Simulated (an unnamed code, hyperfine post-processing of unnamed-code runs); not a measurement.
# 19F NMR of paramagnetic SrCrF4

Wanted: contact shifts and dipolar anisotropies of 19F and 87Sr in paramagnetic SrCrF4 at 298 K.

Calculated with the unnamed code; DFT, PBEsol+U, plane-wave PAW, default files (PAW set soft_2), collinear spin, scalar-relativistic.

## (1) The starting structure

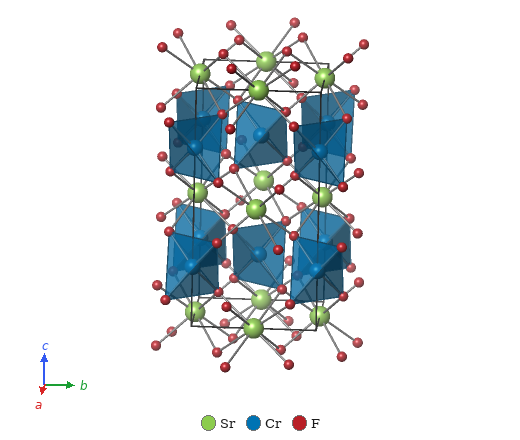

Start, viewed slightly off an axis; strontium green, chromium blue, fluorine red. This picture shows the conventional cell, with its axes. Some periodic images of atoms are drawn too.

The cell is a computed entry of the Materials Project; it need not be the form that is stable at ambient conditions. The atoms were relaxed beforehand at this level of theory at fixed cell, with all moments parallel.

## (2) The ferromagnetic state

The hyperfine field is read from the state with all Cr moments parallel, which stands for the saturated paramagnet. A Hubbard U holds the open shell closer to the ion than the plain functional does, which changes how much spin reaches the ligands.

Contents of input.yaml:

```yaml
crystal:
  lattice:
    - [-2.855362, 2.8621915, 5.603296]
    - [2.855362, -2.8621915, 5.603296]
    - [2.855362, 2.8621915, -5.603296]
  atoms:
    - { symbol: Sr, position: [0.0, 0.5, 0.5] }
    - { symbol: Sr, position: [0.5, 0.0, 0.5] }
    - { symbol: Cr, position: [0.25, 0.25, 0.0], spin: 4.0 }
    - { symbol: Cr, position: [0.75, 0.75, 0.0], spin: 4.0 }
    - { symbol: F, position: [0.8287498073, 0.4578091846, 0.0329742886] }
    - { symbol: F, position: [0.6712501927, 0.7042244813, 0.6290593773] }
    - { symbol: F, position: [0.575165104, 0.2042244813, 0.0329742886] }
    - { symbol: F, position: [0.424834896, 0.7957755187, 0.9670257114] }
    - { symbol: F, position: [0.3287498073, 0.2957755187, 0.3709406227] }
    - { symbol: F, position: [0.924834896, 0.9578091846, 0.6290593773] }
    - { symbol: F, position: [0.075165104, 0.0421908154, 0.3709406227] }
    - { symbol: F, position: [0.1712501927, 0.5421908154, 0.9670257114] }
magnetization:
  spin_polarized: true
kpoints:
  mp_grid: { grid: [5, 5, 5] }
scf:
  lower_state_search: "off"
  occupations: { method: fermi_dirac, width: 0.02 }
hamiltonian:
  xc: pbesol
  hubbard: [{ species: Cr, l: d, u_eff: 4.5 }]
output:
  efg:
    contact_densities: true
    quadrupole_moments_barn: { Sr: 0.305, Cr: -0.15 }
  forces: false
  write_density: true
  write_potential: true
  elf: true
  volumetric_format: npy
```

Started as:

```console
dft run input.yaml --threads 4 --pin off --max-ram 8192MiB --backend cpu --events-out ev --progress --plain --runs-dir out
```

Numbers of over 12 decimals in the logs are rounded to 6 here.

Log:

```text
[a pick of lines, long numbers rounded; other set-up, energy and force rows are left out]
Functional definition: PBEsol
Crystal: 12 atoms, lattice volume = 183.174 Å³
Basis set: ecut = 420 eV, 3603 PW (Γ)
Symmetry: 8 space group operations
Magnetic group: BNS 72.539 (UNI 637), of the structure as read, at distance tolerance 5.7e-5 Å
k-points: 27 of 125
Functional: x = pbesol(κ = 0.804, μ = 0.123457), c = pbesol(β = 0.046)
SCF iter   1: F=—  HF=-20107.827265 eV  |F-HF|=—  |Δ(HF+E_count)|=         —  Δρ=1.36e-1 (↑1.36e-1 ↓7.25e-2)  dr2=6.49e1  dr2_m=3.40e0  M=8.001 μB ∫|m|=9.706 μB  β_m=0.30  ethr=3.10e-3  ⟨swp⟩=8.4  Hψ=18021  notcnv=0  defer=25
preconditioner: auto → Kerker (q_TF=auto, 2.483 Å⁻¹)  [metal: Δε(μ)=0.016 eV  Ē_g=12.899 eV  σ=0.020 eV  W_gap=0.20  n_scr=44 (ndim 8)  ℏωp=25.1 eV  f_vac=0.020  D(μ)=7.02/eV (n_scr^D=60)]
SCF iter   2: F=—  HF=-20096.232143 eV  |F-HF|=—  |Δ(HF+E_count)|=    1.16e1  Δρ=4.06e-2 (↑4.06e-2 ↓2.16e-2)  dr2=7.18e0  dr2_m=5.44e-1  M=8.000 μB ∫|m|=8.806 μB  β_m=0.30  ethr=3.10e-3  ⟨swp⟩=3.5  Hψ=8270  notcnv=0  defer=294
preconditioner: auto → Resta (q_TF=auto, 2.483 Å⁻¹)  ε∞=4.1  [insulator: Δε(μ)=0.054 eV  Ē_g=14.389 eV  σ=0.020 eV  W_gap=0.58  n_scr=44 (ndim 8)  ℏωp=25.1 eV  f_vac=0.025  D(μ)=0.76/eV (n_scr^D=0)  ε∞_Penn≈4.1]
SCF iter   3: F=—  HF=-20095.735142 eV  |F-HF|=—  |Δ(HF+E_count)|=   4.97e-1  Δρ=2.54e-2 (↑2.54e-2 ↓1.42e-2)  dr2=3.00e0  dr2_m=2.19e-1  M=8.000 μB ∫|m|=8.484 μB  β_m=0.58  ethr=3.10e-3  ⟨swp⟩=3.6  Hψ=6039  notcnv=0  defer=304
SCF iter   4: F=—  HF=-20096.409850 eV  |F-HF|=—  |Δ(HF+E_count)|=   6.75e-1  Δρ=9.78e-3 (↑9.78e-3 ↓8.26e-3)  dr2=6.31e-1  dr2_m=2.75e-2  M=8.000 μB ∫|m|=8.223 μB  β_m=0.64  ethr=2.88e-3  ⟨swp⟩=3.7  Hψ=7362  notcnv=0  defer=294
SCF iter   5: F=—  HF=-20096.411570 eV  |F-HF|=—  |Δ(HF+E_count)|=   1.72e-3  Δρ=3.08e-3 (↑3.08e-3 ↓2.60e-3)  dr2=5.42e-2  dr2_m=2.12e-3  M=8.000 μB ∫|m|=8.110 μB  β_m=0.76  ethr=6.06e-4  ⟨swp⟩=3.5  Hψ=7153  notcnv=0  defer=361
SCF iter   6: F=—  HF=-20096.423004 eV  |F-HF|=—  |Δ(HF+E_count)|=   1.14e-2  Δρ=1.02e-3 (↑9.58e-4 ↓1.02e-3)  dr2=9.41e-3  dr2_m=1.92e-4  M=8.000 μB ∫|m|=8.110 μB  β_m=0.87  ethr=5.21e-5  ⟨swp⟩=3.9  Hψ=6078  notcnv=0  defer=361
SCF iter   7: F=—  HF=-20096.429730 eV  |F-HF|=—  |Δ(HF+E_count)|=   6.73e-3  Δρ=4.46e-4 (↑4.46e-4 ↓2.93e-4)  dr2=9.16e-4  dr2_m=2.82e-5  M=8.000 μB ∫|m|=8.104 μB  β_m=0.87  ethr=9.05e-6  ⟨swp⟩=3.4  Hψ=6254  notcnv=0  defer=357
SCF iter   8: F=—  HF=-20096.430567 eV  |F-HF|=—  |Δ(HF+E_count)|=   8.38e-4  Δρ=2.26e-4 (↑2.26e-4 ↓1.58e-4)  dr2=1.70e-4  dr2_m=6.24e-6  M=8.000 μB ∫|m|=8.104 μB  β_m=0.84  ethr=8.80e-7  ⟨swp⟩=2.3  Hψ=6672  notcnv=0  defer=357
SCF iter   9: F=—  HF=-20096.430835 eV  |F-HF|=—  |Δ(HF+E_count)|=   2.68e-4  Δρ=5.37e-5 (↑5.37e-5 ↓3.20e-5)  dr2=1.25e-5  dr2_m=1.17e-6  M=8.000 μB ∫|m|=8.104 μB  β_m=0.92  ethr=1.63e-7  ⟨swp⟩=2.0  Hψ=5950  notcnv=0  defer=357
SCF iter  10: F=—  HF=-20096.430839 eV  |F-HF|=—  |Δ(HF+E_count)|=   4.05e-6  Δρ=9.62e-6 (↑7.23e-6 ↓9.62e-6)  dr2=5.58e-7  dr2_m=1.96e-8  M=8.000 μB ∫|m|=8.105 μB  β_m=0.96  ethr=1.20e-8  ⟨swp⟩=2.0  Hψ=5650  notcnv=0  defer=357
iter 11 met the thresholds in force, and the SCF goes on: an eigenvalue changes by 0.52 meV, over its tolerance of 0.50 meV (output.eigenvalues, Limitations)
SCF iter  11: F=-20096.430841 eV  HF=-20096.430841 eV  |F-HF|=6.74e-8  |Δ(HF+E_count)|=   1.57e-6  Δρ=2.54e-6 (↑2.54e-6 ↓2.22e-6)  dr2=4.06e-8  dr2_m=4.16e-10  M=8.000 μB ∫|m|=8.105 μB  β_m=0.98  ethr=9.62e-11  ⟨swp⟩=13.2  Hψ=16753  notcnv=0
SCF iter  12: F=-20096.430841 eV  HF=-20096.430841 eV  |F-HF|=3.91e-9  |Δ(HF+E_count)|=   7.91e-8  Δρ=8.74e-7 (↑8.74e-7 ↓6.69e-7)  dr2=4.62e-9  dr2_m=5.42e-11  M=8.000 μB ∫|m|=8.105 μB  ethr=3.90e-11  ⟨swp⟩=1.7  Hψ=10095  notcnv=0
SCF 1 converged in 12 iterations: F = -20096.430841 eV  dr2 = 4.62e-9
SCF converged after 12 iterations
an eigenvalue changed by more than its tolerance at an iteration that met the thresholds in force, so the SCF went on 1 time: the last check found none over its tolerance
Magnetization: 8.0000 μB (56.0000 up, 48.0000 down)
Absolute magnetization: 8.1126 μB (∫|ρ↑−ρ↓|, with the PAW one-centre terms)
Per-site moments (μB) at R_I (Å): [(0.0020602, 0.998646), (0.0020602, 0.998646), (3.158448, 0.842775), (3.158448, 0.842775), (0.00988398, 0.842775), (0.00988398, 0.842775), (0.00988398, 0.842775), (0.00988398, 0.842775), (0.00988398, 0.842775), (0.00988398, 0.842775), (0.00988398, 0.842775), (0.00988398, 0.842775)]
Free energy (F): -20096.430841 eV
Fermi energy:    6.608637 eV
--- PAW observables at the nuclei: V_zz in 10²¹ V/m², potentials from the cell's mean, atoms counted from 1 ---
  atom   1  Sr V_zz =    +5.870355   η = 0.9682   by run symmetry: allowed   C_q = +43.2931 MHz
            electrostatic potential = -5507.525509 V   contact ρ = 400378.126978 e/Å³   contact ρ_s (e/Å³): all electrons +0.059468, valence +0.059173
  atom   2  Sr V_zz =    +5.870355   η = 0.9682   by run symmetry: allowed   C_q = +43.2931 MHz
            electrostatic potential = -5507.525509 V   contact ρ = 400378.126978 e/Å³   contact ρ_s (e/Å³): all electrons +0.059468, valence +0.059173
  atom   3  Cr V_zz =   -11.019574   η = 0.3770   by run symmetry: allowed   C_q = +39.9678 MHz
            electrostatic potential = -2854.805912 V   contact ρ = 76123.813430 e/Å³   contact ρ_s (e/Å³): all electrons -3.556217, valence +3.589123
  atom   4  Cr V_zz =   -11.019574   η = 0.3770   by run symmetry: allowed   C_q = +39.9678 MHz
            electrostatic potential = -2854.805912 V   contact ρ = 76123.813430 e/Å³   contact ρ_s (e/Å³): all electrons -3.556217, valence +3.589123
  atom   5  F  V_zz =    +5.069322   η = 0.2949   by run symmetry: allowed
            electrostatic potential = -737.029651 V   contact ρ = 3109.121764 e/Å³   contact ρ_s (e/Å³): all electrons +0.195583, valence +0.221385
  atom   6  F  V_zz =    +5.069322   η = 0.2949   by run symmetry: allowed
            electrostatic potential = -737.029651 V   contact ρ = 3109.121764 e/Å³   contact ρ_s (e/Å³): all electrons +0.195583, valence +0.221385
  atom   7  F  V_zz =    +5.069322   η = 0.2949   by run symmetry: allowed
            electrostatic potential = -737.029651 V   contact ρ = 3109.121764 e/Å³   contact ρ_s (e/Å³): all electrons +0.195583, valence +0.221385
  atom   8  F  V_zz =    +5.069322   η = 0.2949   by run symmetry: allowed
            electrostatic potential = -737.029651 V   contact ρ = 3109.121764 e/Å³   contact ρ_s (e/Å³): all electrons +0.195583, valence +0.221385
  atom   9  F  V_zz =    +5.069322   η = 0.2949   by run symmetry: allowed
            electrostatic potential = -737.029651 V   contact ρ = 3109.121764 e/Å³   contact ρ_s (e/Å³): all electrons +0.195583, valence +0.221385
  atom  10  F  V_zz =    +5.069322   η = 0.2949   by run symmetry: allowed
            electrostatic potential = -737.029651 V   contact ρ = 3109.121764 e/Å³   contact ρ_s (e/Å³): all electrons +0.195583, valence +0.221385
  atom  11  F  V_zz =    +5.069322   η = 0.2949   by run symmetry: allowed
            electrostatic potential = -737.029651 V   contact ρ = 3109.121764 e/Å³   contact ρ_s (e/Å³): all electrons +0.195583, valence +0.221385
  atom  12  F  V_zz =    +5.069322   η = 0.2949   by run symmetry: allowed
            electrostatic potential = -737.029651 V   contact ρ = 3109.121764 e/Å³   contact ρ_s (e/Å³): all electrons +0.195583, valence +0.221385
--- Band table (eV; the first three rows and the last of 54) ---
  k-point 0 ↑: bands = ["-66.0615", "-66.0614", "-37.7714", "-37.7687", "-37.7224", "-37.7215", "-37.1598", "-37.1569", "-27.4246", "-27.3816", "-16.9873", "-16.8857", "-16.8636", "-16.8038", "-16.7257", "-16.7145", "-16.6482", "-16.5675", "-9.5593", "-9.5316", "-9.4863", "-9.3296", "-9.3107", "-9.2488", "-0.1595", "-0.0862", "0.0723", "0.1461", "0.3608", "0.6604", "0.6805", "0.8038", "0.9591", "1.0694", "1.0760", "1 [...]
  k-point 1 ↑: bands = ["-66.0614", "-66.0614", "-37.7710", "-37.7692", "-37.7223", "-37.7217", "-37.1594", "-37.1575", "-27.4170", "-27.3891", "-16.9891", "-16.8513", "-16.8418", "-16.8002", "-16.7493", "-16.7168", "-16.6955", "-16.5645", "-9.5048", "-9.5039", "-9.4658", "-9.3577", "-9.3319", "-9.2989", "-0.0050", "0.0044", "0.2320", "0.2758", "0.4334", "0.5957", "0.6787", "0.7191", "0.8306", "0.9083", "0.9765", "1. [...]
  k-point 2 ↑: bands = ["-66.0621", "-66.0620", "-37.7702", "-37.7700", "-37.7220", "-37.7219", "-37.1585", "-37.1583", "-27.4045", "-27.4012", "-17.0072", "-16.8790", "-16.7961", "-16.7645", "-16.7505", "-16.7219", "-16.6852", "-16.6187", "-9.4743", "-9.4633", "-9.4135", "-9.3787", "-9.3710", "-9.3550", "0.1610", "0.2659", "0.2788", "0.4753", "0.5483", "0.5638", "0.6973", "0.7289", "0.8613", "0.9667", "1.0678", "1.1 [...]
  k-point 26 ↓: bands = ["-62.2542", "-62.2537", "-34.2880", "-34.2849", "-34.2295", "-34.2282", "-32.8651", "-32.8615", "-27.4157", "-27.3806", "-16.9792", "-16.8460", "-16.8289", "-16.7730", "-16.6380", "-16.5682", "-16.5643", "-16.5152", "-9.5123", "-9.5090", "-9.4684", "-9.3429", "-9.3241", "-9.2789", "0.0475", "0.8008", "0.8041", "0.8493", "0.9524", "1.0171", "1.0593", "1.0919", "1.1041", "1.2302", "1.3827", "1. [...]
Occupation matrices written to <dir>
```

The job ended after 16 s (4 threads of Arm Neoverse V2, shared host; peak memory 1.1 GiB; 59 s of CPU time).

The cell holds 8.00 μB on 2 Cr, so S = 2.00. The contact field is B = (2μ₀/3) μB ρ_s, 7.769 T for 1 e/Å³, and A_iso = γB/(2πS) sums over all ions. The valence part leaves out the polarisation of the shells that the files keep in the core (H has none; for Li and Na most or all inner electrons count as valence):

```csv
site,atom,atoms in cell,links to Cr,field (T),valence part (T),A_iso (MHz)
F,5,8,bonded to 1 Cr at 2.04 Å,1.52,1.72,30.5
Sr,1,2,8 Cr through links of 117° (4) and 127° (4),0.462,0.460,-0.428
```

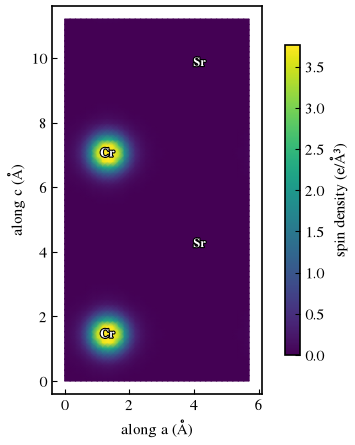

Spin density in the ac plane of the conventional cell at fractional y = 0.000, with atoms of Sr and Cr within 0.2 Å of it. The map starts off the cell's origin, so that atoms lie inside it.

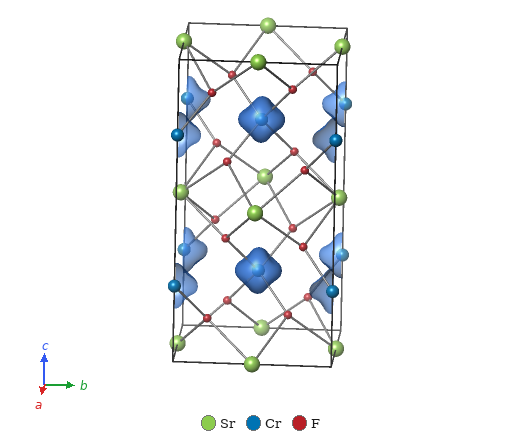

Surface of spin density = 0.4 e/Å³, which holds about 70 % of the integral of its size.

## (3) Reversing single moments

Above the ordering point the moments are not free: their couplings set the Weiss constant, which scales every shift. Reversing one ion measures these couplings, and shows at once how much of each shift that ion sends.

Changes to input.yaml since step 2:

```diff
@@ -8,4 +8,4 @@
     - { symbol: Sr, position: [0.5, 0.0, 0.5] }
-    - { symbol: Cr, position: [0.25, 0.25, 0.0], spin: 4.0 }
-    - { symbol: Cr, position: [0.75, 0.75, 0.0], spin: 4.0 }
+    - { symbol: Cr, position: [0.25, 0.25, 0.0], spin: -3.2 }
+    - { symbol: Cr, position: [0.75, 0.75, 0.0], spin: 3.2 }
     - { symbol: F, position: [0.8287498073, 0.4578091846, 0.0329742886] }
@@ -33,5 +33 @@
   forces: false
-  write_density: true
-  write_potential: true
-  elf: true
-  volumetric_format: npy
```

Log:

```text
[a pick of lines, long numbers rounded; other set-up, energy and force rows are left out]
[...]
atom   1  Sr V_zz =    +5.873975   η = 0.9672   by run symmetry: allowed   C_q = +43.3198 MHz
[...]
atom   2  Sr V_zz =    +5.873975   η = 0.9672   by run symmetry: allowed   C_q = +43.3198 MHz
[...]
atom   3  Cr V_zz =   -11.033704   η = 0.3776   by run symmetry: allowed   C_q = +40.0191 MHz
[...]
atom   4  Cr V_zz =   -11.033717   η = 0.3776   by run symmetry: allowed   C_q = +40.0191 MHz
[...]
atom   5  F  V_zz =    +5.057953   η = 0.2952   by run symmetry: allowed
[...]
atom   6  F  V_zz =    +5.057953   η = 0.2952   by run symmetry: allowed
[...]
atom   7  F  V_zz =    +5.057966   η = 0.2952   by run symmetry: allowed
[...]
atom   8  F  V_zz =    +5.057953   η = 0.2952   by run symmetry: allowed
[...]
atom   9  F  V_zz =    +5.057966   η = 0.2952   by run symmetry: allowed
[...]
atom  10  F  V_zz =    +5.057966   η = 0.2952   by run symmetry: allowed
[...]
atom  11  F  V_zz =    +5.057953   η = 0.2952   by run symmetry: allowed
[...]
atom  12  F  V_zz =    +5.057966   η = 0.2952   by run symmetry: allowed
[...]
Occupation matrices written to <dir>
```

Elapsed: 27 s, on 4 threads; peak memory 0.98 GiB; 1.7 min of CPU time.

The parallel state has -20096.4308 eV at zero smearing. Each flip reverses one ion with all its periodic images. It gives an energy and, by half the change of the contact field, the share of that set of ions in each shift at 298 K (ppm; atoms of one site can get unlike shares):

```csv
atom reversed,energy (eV),change (meV),F,Sr
Cr3,-20096.4277,3.1,2560 / 4290,1040
```

In mean-field theory Θ = ΔE (S + 1) / (6 S k_B): Θ = 9 K. Couplings between an ion and its own images are missing, but in this cell they lie beyond the nearest magnetic neighbours. Θ = 0 is used for the shifts.

## (4) The ladder of functionals

Spin transfer to the ligands hangs on how far the functional delocalises the open shell, so other levels show how much the fields depend on it.

Contact fields (T) with all moments parallel; times on 4 threads of Arm Neoverse V2, shared host. Each level takes the cutoff that its files ask for.

```csv
level,moment (μB),time,F,Sr
PBEsol +U Cr 4.5 eV,8.00,16 s,1.52,0.462
PBEsol (gap closed),8.00,12 s,2.49,0.526
r2SCAN,8.00,29 s,2.72,0.474
```

## (5) From fields to shifts

The shift is δ = B · g μB (S + 1) / (3 k_B (T − Θ)) with g = 2; at 298 K and Θ = 0 K one tesla gives 4508 ppm. The anisotropy is a sum over point dipoles on the Cr ions, scaled alike; on atoms bound to Cr, spin in their own p shell adds an anisotropy that this leaves out.

```csv
site,nucleus,δ_iso (ppm),with the calculated Θ,reduced anisotropy (ppm),asymmetry
F,19F,6850,7070,3340,0.39
Sr,87Sr,2080,2150,748,0.01
```

The reduced anisotropy is δ_zz − δ_iso, with zz the principal value farthest from δ_iso. The Weiss constant adds its own doubt: exchange couplings from semilocal functionals with a U can miss even their sign, and a Θ lower by 100 K would lower every shift by 25 %.

19F MAS at 2.35 T (94.2 MHz), 62.5 kHz, 298 K; contact and dipolar shift alone, no orbital or quadrupolar part; lines under 1.5 % of the strongest are left out. Lines of the NMR spectrum (strongest = 100):

```csv
position (ppm),label,intensity
3532.4,F -5,2.1
4196.0,F -4,10
4859.6,F -3,35
5523.2,F -2,98
6186.8,F -1,100
6850.4,F centre,65
7514.0,F +1,27
8177.6,F +2,53
8841.2,F +3,45
9504.8,F +4,27
10168.4,F +5,11
10832.0,F +6,3.2
```

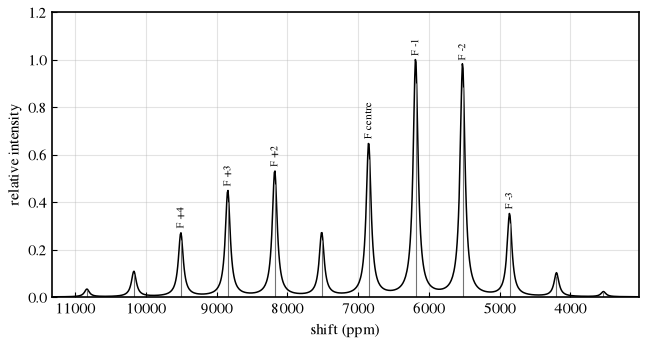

The NMR spectrum, broadened with Lorentzians of width 83 ppm; bars mark the lines.

## (6) Summary of results

```json
{
  "spin of Cr": "2.00",
  "Weiss constant, mean field (rough, not used)": "9 K",
  "19F contact shift at 298 K, Θ = 0 K": "6850 ppm",
  "87Sr contact shift at 298 K, Θ = 0 K": "2080 ppm"
}
```

**Reading.** At 298 K the Cr moments shift 19F on F by 6850 ppm and 87Sr on Sr by 2080 ppm, scaled with a pure Curie law. No measured Weiss constant is at hand, and the one from single flips is too rough to scale with, so the shifts are given for a pure Curie law; each 30 K of Θ would move them by about 10 %. The calculated Θ of 9 K would multiply them by 1.03. Over the levels shown that keep the moment and carry no mark, the field at F runs from 1.52 T (PBEsol +U Cr 4.5 eV) to 2.72 T (r2SCAN). 2 further runs of this session (trial settings, or flips that did not finish) are not shown. All this holds only well above the ordering temperature and the strongest exchange, neither of which is computed. The orbital (chemical) shift and the pseudocontact shift from g anisotropy are not included. For anions bound to the magnetic ion the point-dipole anisotropy lacks the spin in their own p orbitals, and their lines are broad and relax fast. The dipole sum is for a spherical crystallite; bulk susceptibility, which broadens real lines, and quadrupolar couplings are left out.

[Logs are printed without paths, hosts, clocks, repeated set-up lines and the standing remarks that a program may print on its own settings, such as how far it seeks lower states.]

[Hosts, paths, dates, database ids (printed as entryN), source tags and the programs' standing remarks are cut or masked in the printed files.]
